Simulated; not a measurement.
# O on the F site in LiF: how the atoms around it move

O on the F site in LiF, a crystal with space group Fm3̄m: charge state −1, in a supercell of 54 atoms. The atoms were relaxed with PBEsol.

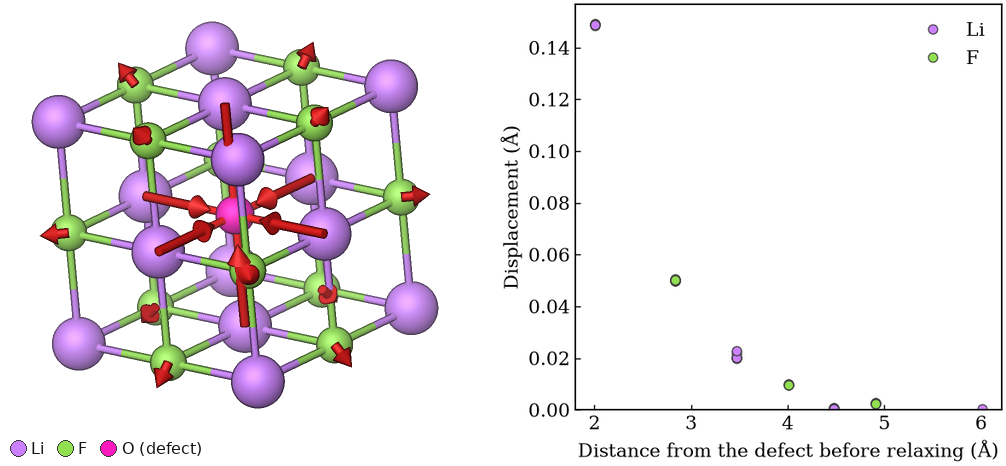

Left: the surroundings of the defect before relaxing, with arrows 10 times as long as the displacements. Right: how far each other atom moves.

The nearest neighbours of the O atom are six Li. Their distance from it shrinks from 2.00 to 1.85 Å on average. The largest displacement of another atom is 0.15 Å; beyond 4.2 Å, half the shortest distance between a defect and its periodic image, no atom moves by more than 0.01 Å.

Cost of the run (relaxation of atoms, PBEsol, Li27OF26, 54 atoms, charge -1, k-mesh 1×1×1, cutoff 420 eV): 16 s of wall time on 4 threads of Arm Neoverse V1, shared host.
